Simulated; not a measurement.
## ZnCo3C: exchange against strain, a fit and a prediction

How does one exchange coupling of ZnCo3C follow strain? One row of the series is withheld as a test of the fit.

Program: an electronic-structure code. Level of theory: PBEsol; plane-wave spin-polarised DFT, collinear, PAW, exchange couplings from one run's states; PAW set soft_1. Results are calculated unless marked as measured.

In doubt: couplings from runs with rigid moments are approximate, which bears on exchange couplings and what follows from them.

## (1) The starting structure

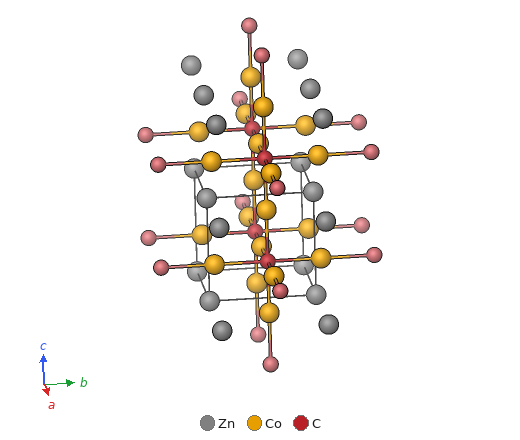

The starting structure, seen slightly off an axis (zinc grey, cobalt orange, carbon red). 2×1×2 cells are drawn. Some periodic images of atoms are drawn too.

## (2) The reference run

input.yaml reads:

```yaml
crystal:
  lattice:
    - [3.72695436, 0.0, 0.0]
    - [0.0, 3.72695436, 0.0]
    - [0.0, 0.0, 3.72695436]
  atoms:
    - { symbol: Zn, position: [0.0, 0.0, 0.0] }
    - { symbol: Co, position: [0.0, 0.5, 0.5], spin: 0.3 }
    - { symbol: Co, position: [0.5, 0.5, 0.0], spin: 0.3 }
    - { symbol: Co, position: [0.5, 0.0, 0.5], spin: 0.3 }
    - { symbol: C, position: [0.5, 0.5, 0.5] }
magnetization:
  spin_polarized: true
kpoints:
  mp_grid: { grid: [10, 10, 10] }
  band_path:
    path:
      - [0.0, 0.0, 0.0]
      - [0.0, 0.5, 0.0]
      - [0.5, 0.5, 0.0]
      - [0.0, 0.0, 0.0]
      - [0.5, 0.5, 0.5]
      - [0.0, 0.5, 0.0]
      - [0.5, 0.5, 0.5]
    npoints: 11
hamiltonian:
  xc: pbesol
  pseudopotentials: { kind: paw, paw: { folder: soft_1 }, xc_functional: pbe }
scf:
  occupations: { method: fermi_dirac, width: 0.1 }
  lower_state_search: "off"
output:
  write_bands: true
  eigenstates:
    nscf_kmesh: { grid: [10, 10, 10] }
    top_band: c68
    exchange_couplings: { magnetic: [{ species: Co }], moments: rigid }
checkpoint:
  read: ground.run
```

The run is started by

```bash
dft run input.yaml --threads 4 --pin off --max-ram 8192MiB --backend cpu --events-out ev --progress --plain --runs-dir out
```

Numbers of over 12 decimals in the logs are rounded to 6 here.

What it wrote:

```text
[...]
k-point 0 ↑: bands = [... 30 lower, 15.3122, 15.3122, 15.8840, 15.8840, 15.8840, 16.0889, 19.7888, 20.8947, ... 3 higher]
  k-point 1 ↑: bands = [... 30 lower, 15.2887, 15.2964, 15.8841, 15.9527, 15.9527, 16.0462, 19.7303, 20.6929, ... 3 higher]
  k-point 2 ↑: bands = [... 30 lower, 15.2198, 15.2548, 15.8844, 15.9217, 16.1590, 16.1590, 19.6703, 20.4787, ... 3 higher]
  k-point 55 ↓: bands = [... 30 lower, 14.7325, 15.8736, 15.8736, 16.3311, 16.3311, 16.3311, 18.6765, 18.6765, ... 3 higher]
[key lines of the parts left out:]
SCF converged after 3 iterations
Magnetization: 0.8989 μB (33.9495 up, 33.0505 down)
Free energy (F): -18806.937086 eV
Fermi energy:    16.059288 eV
```

It took 31 s on 4 threads of Arm Neoverse V1, shared host; peak memory 0.61 GiB; 2 min of CPU time.

The state is ferromagnetic, the couplings are taken by the formula for rigid moments, and E = −Σ J_ij e_i·e_j over ordered pairs of unit vectors. The series follows the Co–Co pairs at 2.64 Å that are the strongest in this run. The other runs scale the cell and the atoms with it by 1 + ε, without relaxing, and converge the same order anew.

## (3) The series

| strain ε (%) | J (meV) | mean-field temperature (K) | largest moment (μB) | cheapest rotation on the mesh | gap |
| --- | --- | --- | --- | --- | --- |
| -2 | 0.5913 | 32.5 | 0.23 | not negative | none |
| -1 | 0.7874 | 40.3 | 0.28 | not negative | none |
| 0 | 0.9528 | 44.9 | 0.31 | not negative | none |
| +1 | ? | ? | ? | ? | ? |
| +2 | 1.247 | 48.6 | 0.38 | negative | none |
| +4 | 1.638 | 59.2 | 0.48 | negative | none |

Not in the table, since the run failed, left the order or spin state, lacked empty bands or strained the cell another way: isotropic strain -4 % (J = 0.0659 meV, largest moment 0.0749 μB). The cheapest rotation is the lowest energy of a small turn of the moments; a negative one marks a state that is not the lowest by its couplings. Wanted: J at strain ε = +1 %.

## (4) The fit

J is a net of several terms, and no law is assured; as a first guess try a power of the distance, |J| ∝ d^(−n), a straight line of ln|J| against ln(1 + ε): ln|J| = a + b ln(1 + ε), with n = −b.

| x = ln(1 + ε) | y = ln\|J\| | x − x̄ | y − ȳ | fit |
| --- | --- | --- | --- | --- |
| -0.02020 | -0.5254 | -0.0260 | -0.506 | -0.4456 |
| -0.01005 | -0.2390 | -0.0158 | -0.219 | -0.2790 |
| 0 | -0.04835 | -0.00575 | -0.0286 | -0.1141 |
| 0.01980 | 0.2207 | 0.0140 | 0.240 | 0.2108 |
| 0.03922 | 0.4935 | 0.0335 | 0.513 | 0.5294 |

With x̄ = 0.005754 and ȳ = -0.01972, least squares gives b = Σ(x − x̄)(y − ȳ)/Σ(x − x̄)² = 16.41 and a = ȳ − b x̄ = -0.1141. At x = 0.009950 the line gives y = 0.04913, so J = 1.05 meV.

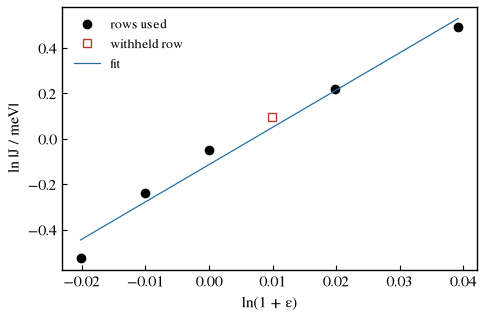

The straight-line fit, with the withheld run beside it.

## (5) Outcome

```
J predicted by the fit                     : 1.05 meV
J of the withheld run                      : 1.10 meV
mean-field temperature of the withheld run : 46.8 K
largest moment of the withheld run         : 0.346 μB
its cheapest rotation and gap              : not negative, none
```

**Reading.** The fit predicts 1.05 meV, and the withheld run gave 1.10 meV: a miss of 4.7 %. The line holds the rows used within 9 % of J, so the simple law is only rough over this range. No exponent is read from so poor a fit. In 2 of the 6 runs the program gave no Tyablikov temperature (state not lowest). Where the cheapest rotation is negative the state is not the lowest by its own couplings, or nearly so, and the mean-field temperature can be that of another order; the fit is made on J alone. At constrained moments the reference run gives 1.05 meV for these pairs.

**Limits.** Computed site moments are counted inside spheres whose size follows the cell. Couplings at rigid moments can miss size and sign. Atoms were strained with the cell and not relaxed. Temperatures are mean-field values for classical spins, which lie above the model's own transition. Against total energies, removing the moments altogether costs 2.4 meV a magnetic atom in free energy at this smearing and 6.5 meV at zero width, no more than the order of the 5.8 meV that disordering costs in the model, so a model of fixed moments is doubtful. The cell is a computed entry of a database, at its computed volume; whether it is the phase that this substance takes at low temperature was not checked, so the results belong to this structure alone. The program's own search for lower states was off in the run that this rests on.

[Logs and program files are shortened in this print: banners, set-up blocks, solver, clock and traceback lines can be left out without a mark of their own.]

[Logs are printed without paths, hosts, clocks, repeated set-up lines and the standing remarks that a program may print on its own settings, such as how far it seeks lower states.]

[Hosts, paths, dates, database ids (printed as entryN), source tags and the programs' standing remarks are cut or masked in the printed files.]

[Where a cell is said to come from a database of computed structures, the database is the Materials Project.]
